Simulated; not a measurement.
**Si₁₆C₁₅ (charge +1): geometry relaxation (part 1 of 3)**

System: Si₁₆C₁₅ (defect cell, 31 atoms in the cell, total charge +1).
Method: DFT PBE, scalar-relativistic, plane waves, PAW, spin-polarised.

The structure derives from a Materials Project entry. It belongs to a series of runs on one base structure; here: C vacancy (site a), charge +1, atoms relaxed at the host's cell.

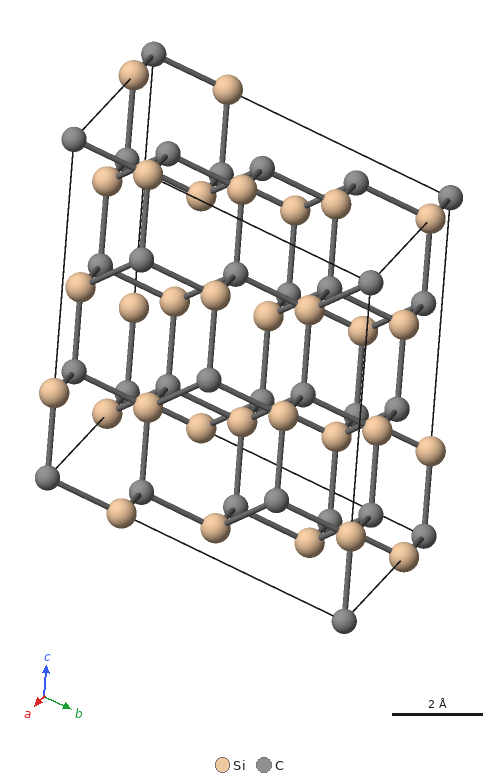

Figure 1. The input geometry (ball-and-stick view of the cell of the calculation, seen slightly off an axis). An atom can appear more than once, as a periodic image. Near neighbours in the periodic cell (some may lie outside the picture): Si has 3 C at 1.90 Å; Si has 4 C at 1.89 to 1.90 Å; C has 4 Si at 1.89 to 1.90 Å.

**Input file**
```yaml
crystal:
  lattice:
    - [4.3797259441, 4.3797259441, 4.3797259441]
    - [-4.3797259441, -4.3797259441, 4.3797259441]
    - [4.3797259441, -4.3797259441, -4.3797259441]
  atoms:
    - { symbol: Si, position: [0.25, 0.25, 0.7490981693], spin: 0.25 }
    - { symbol: Si, position: [0.4997431798, 0.0003157476, 0.7497431798] }
    - { symbol: Si, position: [0.25, 0.4990981693, 0.5], spin: 0.25 }
    - { symbol: Si, position: [0.4990981693, 0.25, 0.5], spin: 0.25 }
    - { symbol: Si, position: [0.7505725678, 0.0002568202, 0.5] }
    - { symbol: Si, position: [0.7494274322, 0.7494274322, 0.7496842524] }
    - { symbol: Si, position: [0.0003157476, 0.4997431798, 0.7497431798] }
    - { symbol: Si, position: [0.25, 0.0002568202, 0.0005725678] }
    - { symbol: Si, position: [0.25, 0.7505725678, 0.2502568202] }
    - { symbol: Si, position: [0.4997431798, 0.4997431798, 0.2503157476] }
    - { symbol: Si, position: [0.7505725678, 0.25, 0.2502568202] }
    - { symbol: Si, position: [0.0009018307, 0.0009018307, 0.2509018307], spin: 0.25 }
    - { symbol: Si, position: [0.0002568202, 0.7505725678, 0.5] }
    - { symbol: Si, position: [0.4996842524, 0.7494274322, -0.0005725678] }
    - { symbol: Si, position: [0.7494274322, 0.4996842524, -0.0005725678] }
    - { symbol: Si, position: [0.0002568202, 0.25, 0.0005725678] }
    - { symbol: C, position: [0.4994088568, -0.0005997235, 0.5] }
    - { symbol: C, position: [0.25, 0.4994088568, 0.2494002765] }
    - { symbol: C, position: [0.4994088568, 0.25, 0.2494002765] }
    - { symbol: C, position: [0.7499914197, 0.0005911432, 0.2505911432] }
    - { symbol: C, position: [0.75, 0.75, 0.5] }
    - { symbol: C, position: [-0.0005997235, 0.4994088568, 0.5] }
    - { symbol: C, position: [0.25, 0.9994002765, 0.7494088568] }
    - { symbol: C, position: [0.25, 0.75, 0.0] }
    - { symbol: C, position: [0.5005997235, 0.5005997235, 8.5803e-06] }
    - { symbol: C, position: [0.75, 0.25, 0.0] }
    - { symbol: C, position: [0.0005911432, 0.0005911432, -8.5803e-06] }
    - { symbol: C, position: [0.0005911432, 0.7499914197, 0.2505911432] }
    - { symbol: C, position: [0.5005997235, 0.7500085803, 0.7505997235] }
    - { symbol: C, position: [0.7500085803, 0.5005997235, 0.7505997235] }
    - { symbol: C, position: [-0.0005997235, 0.25, 0.7494088568] }
  host:
    lattice:
      - [0.0, 2.189862972, 2.189862972]
      - [2.189862972, 0.0, 2.189862972]
      - [2.189862972, 2.189862972, 0.0]
    atoms:
      - { symbol: Si, position: [0.25, 0.25, 0.25] }
      - { symbol: C, position: [0.0, 0.0, 0.0] }
total_charge: 1
basis:
  ecutwfc: 420
  xc_grid: 2
kpoints:
  mp_grid: { grid: [2, 2, 2], shift: [0.5, 0.5, 0.5] }
hamiltonian:
  xc: pbe
scf:
  occupations: { method: gaussian, width: 0.01 }
output:
  forces: true
  stress: false
  eigenvalues: true
  populations: true
  charged_corrections:
    defect_position: [0.25, 0.25, 0.5]
    epsilon: [[10.3878, 0.0, 0.0], [0.0, 10.3878, 0.0], [0.0, 0.0, 10.3878]]
  write_density: true
  write_potential: true
  elf: true
  volumetric_format: npy
magnetization:
  spin_polarized: true
relax:
  adjacent_minimum: "off"
  f_tol: 0.025
  max_steps: 45
```

Run on 4 threads of Intel Xeon (Granite Rapids), 32 GiB of memory available, shared host.

Launched with:
```bash
dft run input.yaml --threads 4 --pin off --max-ram 10240MiB --backend cpu --events-out ev --progress --plain --runs-dir out
```

**What the program printed**
```
Engine: dft, x86_64-unknown-linux-gnu
Pseudopotentials: kind: paw
Pseudopotential: Si, paw, valence charge 4, recommended cutoff 420 eV (normal), Si.paw
Pseudopotential: C, paw, valence charge 4, recommended cutoff 420 eV (normal), C.paw
Functional definition: PBE
  parameter kappa = 0.804
  parameter beta = 0.06672455060314922
  exchange = pbe_x(kappa = kappa, mu = beta*pi^2/3)
  correlation = pbe_c(beta = beta)
Crystal: 31 atoms, lattice volume = 336.048 Å³
Basis set: ecut = 420 eV, 6603 PW (Γ), exchange–correlation on 108×108×108 points (8 copies of the dense FFT grid, shifted against one another)
Bands: 93, of which v1, the nominal top of the filled ones, is band 62 counted from 1 (61 counted from 0)
Symmetry: 24 space group operations
Space group: I-43m (ITA 217), of the structure as read, at distance tolerance 7.0e-5 Å
Magnetic group: BNS 217.78 (UNI 1580), of the structure as read, at distance tolerance 7.0e-5 Å
k-points: 2 of 8 (time reversal used)
Non-local potential: Si, projectors of the file, l = 0: 2, l = 1: 2, l = 2: 2
Non-local potential: C, projectors of the file, l = 0: 2, l = 1: 2, l = 2: 1
PAW form: soft (Blöchl's): semilocal exchange-correlation on the pseudo side does not see the compensation charge
PAW one-centre angular grid: Si, 110 points (default); XC on 64 Gauss nodes
PAW one-centre angular grid: C, 110 points (default); XC on 64 Gauss nodes
Initial density: superposition of atomic densities (chi_scale 0.1, normalization cell)
Starting moments: Σ|m| = 1 μB on 4 of 31 sites
Initial wavefunctions: pseudopotential atomic-orbital guess
Functional: x = pbe(κ = 0.804, μ = 0.2195149727645171), c = pbe(β = 0.06672455060314922)
SCF iter   1: F=—  HF=-13978.953722 eV  |F-HF|=—  |Δ(HF+E_count)|=         —  Δρ=7.51e-2 (↑7.51e-2 ↓7.50e-2)  dr2=1.00e2  dr2_m=1.18e-2  M=0.500 μB ∫|m|=0.510 μB  β_m=0.30  ethr=3.10e-3  ⟨swp⟩=6.0  Hψ=1676  notcnv=0  defer=39
preconditioner: auto → Resta (q_TF=auto, 2.308 Å⁻¹)  ε∞=4.2  [insulator: Δε(μ)=0.114 eV  Ē_g=12.488 eV  σ=0.010 eV  W_gap=0.67  n_scr=78 (ndim 8)  ℏωp=22.5 eV  f_vac=0.000  D(μ)=38.57/eV (n_scr^D=554)  ε∞_Penn≈4.2]
spin=Collinear: Resta preconditioning applied to the charge; magnetization (m = ρ↑ − ρ↓) channel mixes plain (no charge-response kernel on spin).
SCF iter   2: F=—  HF=-13957.581933 eV  |F-HF|=—  |Δ(HF+E_count)|=    2.14e1  Δρ=4.03e-2 (↑4.03e-2 ↓4.03e-2)  dr2=2.86e1  dr2_m=5.85e-3  M=0.500 μB ∫|m|=0.509 μB  β_m=0.30  ethr=3.10e-3  ⟨swp⟩=3.0  Hψ=728  notcnv=0  defer=98
SCF iter   3: F=—  HF=-13949.872677 eV  |F-HF|=—  |Δ(HF+E_count)|=    7.71e0  Δρ=1.45e-2 (↑1.41e-2 ↓1.45e-2)  dr2=1.61e0  dr2_m=3.07e-3  M=0.500 μB ∫|m|=0.512 μB  β_m=0.30  ethr=3.10e-3  ⟨swp⟩=3.0  Hψ=716  notcnv=0  defer=101
SCF iter   4: F=—  HF=-13949.646824 eV  |F-HF|=—  |Δ(HF+E_count)|=   2.26e-1  Δρ=3.71e-3 (↑3.47e-3 ↓3.71e-3)  dr2=1.30e-1  dr2_m=1.72e-3  M=0.500 μB ∫|m|=0.509 μB  β_m=0.30  ethr=1.31e-3  ⟨swp⟩=2.2  Hψ=419  notcnv=0  defer=98
SCF iter   5: F=—  HF=-13949.664897 eV  |F-HF|=—  |Δ(HF+E_count)|=   1.81e-2  Δρ=1.32e-3 (↑1.32e-3 ↓1.21e-3)  dr2=1.16e-2  dr2_m=9.82e-4  M=0.500 μB ∫|m|=0.510 μB  β_m=0.30  ethr=1.06e-4  ⟨swp⟩=3.0  Hψ=547  notcnv=0  defer=98
SCF iter   6: F=—  HF=-13949.670014 eV  |F-HF|=—  |Δ(HF+E_count)|=   5.12e-3  Δρ=5.80e-4 (↑4.46e-4 ↓5.80e-4)  dr2=2.14e-3  dr2_m=5.65e-4  M=0.500 μB ∫|m|=0.509 μB  β_m=0.30  ethr=9.43e-6  ⟨swp⟩=2.8  Hψ=607  notcnv=0  defer=98
SCF iter   7: F=—  HF=-13949.670132 eV  |F-HF|=—  |Δ(HF+E_count)|=   1.17e-4  Δρ=3.87e-4 (↑3.87e-4 ↓3.82e-4)  dr2=4.37e-4  dr2_m=3.27e-4  M=0.500 μB ∫|m|=0.509 μB  β_m=0.30  ethr=1.74e-6  ⟨swp⟩=2.5  Hψ=468  notcnv=0  defer=98
Mixer restart at iter 7: flushing history
spin-set hold released at iteration 7 (site moments contracting): the magnetisation degrees of freedom join the quasi-Newton model from the next iteration; the mixer history was flushed
SCF iter   8: F=—  HF=-13949.670505 eV  |F-HF|=—  |Δ(HF+E_count)|=   3.74e-4  Δρ=2.95e-4 (↑2.95e-4 ↓2.85e-4)  dr2=1.90e-4  dr2_m=1.91e-4  M=0.500 μB ∫|m|=0.510 μB  β_m=0.65  ethr=3.55e-7  ⟨swp⟩=3.0  Hψ=513  notcnv=0  defer=98
SCF iter   9: F=—  HF=-13949.671076 eV  |F-HF|=—  |Δ(HF+E_count)|=   5.71e-4  Δρ=4.57e-5 (↑4.57e-5 ↓4.51e-5)  dr2=4.37e-6  dr2_m=5.13e-6  M=0.500 μB ∫|m|=0.511 μB  β_m=0.72  ethr=1.55e-7  ⟨swp⟩=2.0  Hψ=527  notcnv=0  defer=98
SCF iter  10: F=—  HF=-13949.671093 eV  |F-HF|=—  |Δ(HF+E_count)|=   1.63e-5  Δρ=1.14e-5 (↑9.89e-6 ↓1.14e-5)  dr2=3.59e-7  dr2_m=2.79e-7  M=0.500 μB ∫|m|=0.511 μB  β_m=0.78  ethr=3.55e-9  ⟨swp⟩=19.5  Hψ=3573  notcnv=0
SCF iter  11: F=—  HF=-13949.671093 eV  |F-HF|=—  |Δ(HF+E_count)|=   4.41e-7  Δρ=3.34e-6 (↑3.34e-6 ↓3.23e-6)  dr2=2.97e-8  dr2_m=2.49e-8  M=0.500 μB ∫|m|=0.511 μB  β_m=0.89  ethr=2.92e-10  ⟨swp⟩=8.0  Hψ=1950  notcnv=0
SCF iter  12: F=-13949.671093 eV  HF=-13949.671093 eV  |F-HF|=4.17e-10  |Δ(HF+E_count)|=   3.84e-8  Δρ=3.86e-7 (↑2.71e-7 ↓3.86e-7)  dr2=3.64e-10  dr2_m=2.59e-10  M=0.500 μB ∫|m|=0.511 μB  ethr=2.42e-11  ⟨swp⟩=7.0  Hψ=1803  notcnv=0
SCF 1 converged in 12 iterations: F = -13949.671093 eV  dr2 = 3.64e-10
  greatest PAW one-centre occupation: 0.647 electrons in one spin orbital (limit 2), on the C atom at site 25 (counted from 0), in its partial waves of l = 0
relax step   1: F+E_penalty+E_count = -13949.67109317 eV  Δ(F+E_penalty+E_count) = +0.000e0 eV  max|allowed force component| = 5.107e-1 eV/Å  Δτ_max = 0.0000 Å  (12 SCF iters, dr2 threshold 1.56e-5 eV, accepted)
Initial density: handed on by an earlier stage of this run
Starting moments: Σ|m| = 1 μB on 4 of 31 sites; this step starts from the density that it was given
Initial wavefunctions: those handed on with the density
iter 1 solved again at ethr=1.65e-5 eV; its pass at ethr=3.10e-3 eV (dr2=2.03e-2 eV) is discarded
SCF iter   1: F=—  HF=-13949.787237 eV  |F-HF|=—  |Δ(HF+E_count)|=         —  Δρ=1.34e-3 (↑1.33e-3 ↓1.34e-3)  dr2=2.00e-2  dr2_m=7.29e-5  M=0.500 μB ∫|m|=0.510 μB  β_m=0.30  ethr=1.65e-5  ⟨swp⟩=2.5  Hψ=1211  notcnv=0  defer=98
preconditioner: auto → Resta (q_TF=auto, 2.308 Å⁻¹)  ε∞=4.8  [insulator: Δε(μ)=0.126 eV  Ē_g=11.555 eV  σ=0.010 eV  W_gap=0.67  n_scr=78 (ndim 8)  ℏωp=22.5 eV  f_vac=0.000  D(μ)=38.57/eV (n_scr^D=554)  ε∞_Penn≈4.8]
spin=Collinear: Resta preconditioning applied to the charge; magnetization (m = ρ↑ − ρ↓) channel mixes plain (no charge-response kernel on spin).
SCF iter   2: F=—  HF=-13949.785068 eV  |F-HF|=—  |Δ(HF+E_count)|=   2.17e-3  Δρ=9.32e-4 (↑9.27e-4 ↓9.32e-4)  dr2=9.20e-3  dr2_m=4.17e-5  M=0.500 μB ∫|m|=0.510 μB  β_m=0.60  ethr=1.63e-5  ⟨swp⟩=1.0  Hψ=274  notcnv=0  defer=98
SCF iter   3: F=—  HF=-13949.783517 eV  |F-HF|=—  |Δ(HF+E_count)|=   1.55e-3  Δρ=1.86e-4 (↑1.70e-4 ↓1.86e-4)  dr2=3.76e-4  dr2_m=2.06e-6  M=0.500 μB ∫|m|=0.510 μB  β_m=0.65  ethr=7.48e-6  ⟨swp⟩=2.0  Hψ=488  notcnv=0  defer=98
iter 4 did not close the SCF: its close was put off for a magnetic moment that had not settled (scf_convergence_deferred on its scf_iter line)
SCF iter   4: F=-13949.783499 eV  HF=-13949.783495 eV  |F-HF|=4.61e-6  |Δ(HF+E_count)|=   2.22e-5  Δρ=3.61e-5 (↑3.54e-5 ↓3.61e-5)  dr2=1.21e-5  dr2_m=1.14e-7  M=0.500 μB ∫|m|=0.510 μB  β_m=0.81  ethr=1.33e-8  ⟨swp⟩=16.8  Hψ=3555  notcnv=0
SCF iter   5: F=-13949.783502 eV  HF=-13949.783501 eV  |F-HF|=3.87e-7  |Δ(HF+E_count)|=   6.26e-6  Δρ=7.28e-6 (↑7.28e-6 ↓6.95e-6)  dr2=5.59e-7  dr2_m=3.74e-9  M=0.500 μB ∫|m|=0.510 μB  ethr=9.87e-9  ⟨swp⟩=8.2  Hψ=2481  notcnv=0
SCF 2 converged in 5 iterations: F = -13949.783502 eV  dr2 = 5.59e-7
  greatest PAW one-centre occupation: 0.648 electrons in one spin orbital (limit 2), on the C atom at site 25 (counted from 0), in its partial waves of l = 0
relax step   2: F+E_penalty+E_count = -13949.78350152 eV  Δ(F+E_penalty+E_count) = -1.124e-1 eV  max|allowed force component| = 1.542e-1 eV/Å  Δτ_max = 0.0619 Å  (5 SCF iters, dr2 threshold 1.63e-5 eV, accepted)
SCF iter   1: F=—  HF=-13949.809034 eV  |F-HF|=—  |Δ(HF+E_count)|=         —  Δρ=9.30e-4 (↑9.21e-4 ↓9.30e-4)  dr2=1.91e-2  dr2_m=1.54e-6  M=0.500 μB ∫|m|=0.510 μB  β_m=0.30  ethr=1.28e-5  ⟨swp⟩=3.0  Hψ=763  notcnv=0  defer=98
preconditioner: auto → Resta (q_TF=auto, 2.308 Å⁻¹)  ε∞=4.8  [insulator: Δε(μ)=0.124 eV  Ē_g=11.550 eV  σ=0.010 eV  W_gap=0.67  n_scr=78 (ndim 8)  ℏωp=22.5 eV  f_vac=0.000  D(μ)=38.57/eV (n_scr^D=554)  ε∞_Penn≈4.8]
spin=Collinear: Resta preconditioning applied to the charge; magnetization (m = ρ↑ − ρ↓) channel mixes plain (no charge-response kernel on spin).
SCF iter   2: F=—  HF=-13949.805377 eV  |F-HF|=—  |Δ(HF+E_count)|=   3.66e-3  Δρ=6.20e-4 (↑6.12e-4 ↓6.20e-4)  dr2=7.40e-3  dr2_m=9.88e-7  M=0.500 μB ∫|m|=0.510 μB  β_m=0.56  ethr=1.28e-5  ⟨swp⟩=1.0  Hψ=428  notcnv=0  defer=98
SCF iter   3: F=—  HF=-13949.803001 eV  |F-HF|=—  |Δ(HF+E_count)|=   2.38e-3  Δρ=7.22e-5 (↑7.22e-5 ↓7.21e-5)  dr2=5.94e-5  dr2_m=1.19e-7  M=0.500 μB ∫|m|=0.510 μB  β_m=0.70  ethr=6.02e-6  ⟨swp⟩=2.0  Hψ=488  notcnv=0  defer=98
SCF iter   4: F=—  HF=-13949.802885 eV  |F-HF|=—  |Δ(HF+E_count)|=   1.16e-4  Δρ=1.51e-5 (↑1.51e-5 ↓1.47e-5)  dr2=2.08e-6  dr2_m=6.72e-9  M=0.500 μB ∫|m|=0.510 μB  β_m=0.82  ethr=4.83e-8  ⟨swp⟩=2.0  Hψ=506  notcnv=0  defer=98
SCF iter   5: F=-13949.802886 eV  HF=-13949.802886 eV  |F-HF|=4.62e-8  |Δ(HF+E_count)|=   5.41e-7  Δρ=3.99e-6 (↑3.93e-6 ↓3.99e-6)  dr2=2.13e-7  dr2_m=5.01e-10  M=0.500 μB ∫|m|=0.510 μB  ethr=1.21e-9  ⟨swp⟩=16.0  Hψ=2885  notcnv=0
SCF 3 converged in 5 iterations: F = -13949.802886 eV  dr2 = 2.13e-7
  greatest PAW one-centre occupation: 0.648 electrons in one spin orbital (limit 2), on the C atom at site 20 (counted from 0), in its partial waves of l = 0
relax step   3: F+E_penalty+E_count = -13949.80288575 eV  Δ(F+E_penalty+E_count) = -1.938e-2 eV  max|allowed force component| = 3.921e-2 eV/Å  Δτ_max = 0.0089 Å  (5 SCF iters, dr2 threshold 1.49e-6 eV, accepted)
SCF iter   1: F=—  HF=-13949.804714 eV  |F-HF|=—  |Δ(HF+E_count)|=         —  Δρ=2.88e-4 (↑2.88e-4 ↓2.87e-4)  dr2=2.08e-3  dr2_m=9.52e-8  M=0.500 μB ∫|m|=0.510 μB  β_m=0.30  ethr=1.15e-5  ⟨swp⟩=4.0  Hψ=702  notcnv=0  defer=98
preconditioner: auto → Resta (q_TF=auto, 2.308 Å⁻¹)  ε∞=4.8  [insulator: Δε(μ)=0.123 eV  Ē_g=11.550 eV  σ=0.010 eV  W_gap=0.67  n_scr=78 (ndim 8)  ℏωp=22.5 eV  f_vac=0.000  D(μ)=38.57/eV (n_scr^D=554)  ε∞_Penn≈4.8]
spin=Collinear: Resta preconditioning applied to the charge; magnetization (m = ρ↑ − ρ↓) channel mixes plain (no charge-response kernel on spin).
SCF iter   2: F=—  HF=-13949.804332 eV  |F-HF|=—  |Δ(HF+E_count)|=   3.82e-4  Δρ=1.90e-4 (↑1.90e-4 ↓1.89e-4)  dr2=7.83e-4  dr2_m=6.73e-8  M=0.500 μB ∫|m|=0.510 μB  β_m=0.55  ethr=1.69e-6  ⟨swp⟩=1.0  Hψ=428  notcnv=0  defer=98
SCF iter   3: F=—  HF=-13949.804077 eV  |F-HF|=—  |Δ(HF+E_count)|=   2.55e-4  Δρ=2.31e-5 (↑2.31e-5 ↓2.17e-5)  dr2=7.06e-6  dr2_m=1.12e-8  M=0.500 μB ∫|m|=0.510 μB  β_m=0.70  ethr=6.37e-7  ⟨swp⟩=2.0  Hψ=460  notcnv=0  defer=98
SCF iter   4: F=—  HF=-13949.803999 eV  |F-HF|=—  |Δ(HF+E_count)|=   7.79e-5  Δρ=4.71e-6 (↑4.71e-6 ↓4.63e-6)  dr2=2.23e-7  dr2_m=4.84e-10  M=0.500 μB ∫|m|=0.510 μB  β_m=0.76  ethr=5.74e-9  ⟨swp⟩=2.0  Hψ=496  notcnv=0  defer=98
SCF iter   5: F=-13949.803999 eV  HF=-13949.803999 eV  |F-HF|=4.86e-10  |Δ(HF+E_count)|=   4.97e-8  Δρ=1.51e-6 (↑1.48e-6 ↓1.51e-6)  dr2=2.37e-8  dr2_m=4.93e-11  M=0.500 μB ∫|m|=0.510 μB  ethr=8.13e-11  ⟨swp⟩=14.5  Hψ=2546  notcnv=0
SCF 4 converged in 5 iterations: F = -13949.803999 eV  dr2 = 2.37e-8
relax step   4: F+E_penalty+E_count = -13949.80399883 eV  Δ(F+E_penalty+E_count) = -1.113e-3 eV  max|allowed force component| = 2.379e-3 eV/Å  Δτ_max = 0.0027 Å  (5 SCF iters, accepted)
```
